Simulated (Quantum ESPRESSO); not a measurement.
# The crystal structure of MnAlGe

MnAlGe, tetragonal, space group P4/nmm (No. 129), a = 3.817 Å and c = 5.748 Å. Cell and atoms were relaxed with LDA in Quantum ESPRESSO.

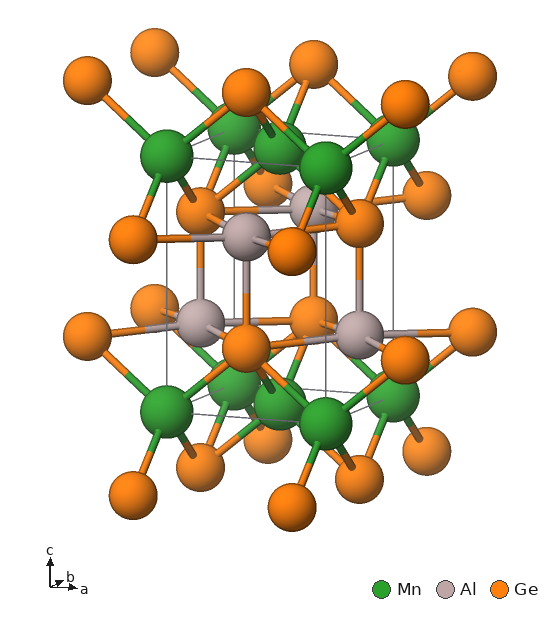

The frame is the conventional cell. Atoms beyond the cell are drawn where they complete the neighbours of those inside.

**By how many Ge atoms is Mn surrounded, and in which shape?** Four Ge, at the corners of a distorted tetrahedron, 2.47 Å away.

**By how many Ge atoms is Al surrounded, and in which shape?** Five Ge, at the corners of a distorted square pyramid, one at 2.50 Å and four at 2.70 Å.

Cost of the run (Quantum ESPRESSO's pw.x, cell relaxation, LDA, spin-polarised, MnAlGe, 6 atoms, k-mesh 6×6×4, cutoff 1306.1 eV): 17 min of wall time on 4 MPI ranks of Arm Neoverse V1, shared host.

[This study's Quantum ESPRESSO runs used version 7.5.]
